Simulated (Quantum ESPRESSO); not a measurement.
# The band structure of CsI

CsI (space group Pm3̄m, No. 221); a = 4.567 Å. The plot shows bands taken from a PBE calculation with spin–orbit coupling by Quantum ESPRESSO (a plane-wave cutoff of 1034 eV). Dots are the computed points. Zero is the top of the valence band.

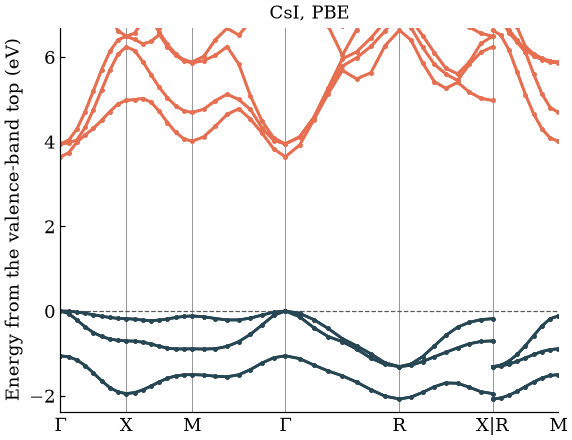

Both band edges lie at Γ on this path. The smallest gap on the path, 3.64 eV, is a vertical one to within 0.01 eV. The uppermost set of filled bands, three in number, spans 2.1 eV on these lines. Gaps from PBE tend to fall short of measured ones, often by a third or more.

Measured cost of this study's runs, whether or not they are used above (Quantum ESPRESSO's pw.x, PBE, spin-orbit, CsI, 2 atoms, cutoff 76 Ry), all on 8 MPI ranks of Intel Xeon 6975P-C (Granite Rapids), shared host:

| run | k-mesh | wall time |
| --- | --- | --- |
| SCF | 4×4×4 | 20 s |
| bands at fixed density | – | 22 s |

Each time is that of one step. Some steps read the files of earlier runs, which need not all be listed here.

[This study's Quantum ESPRESSO runs used version 7.5.]
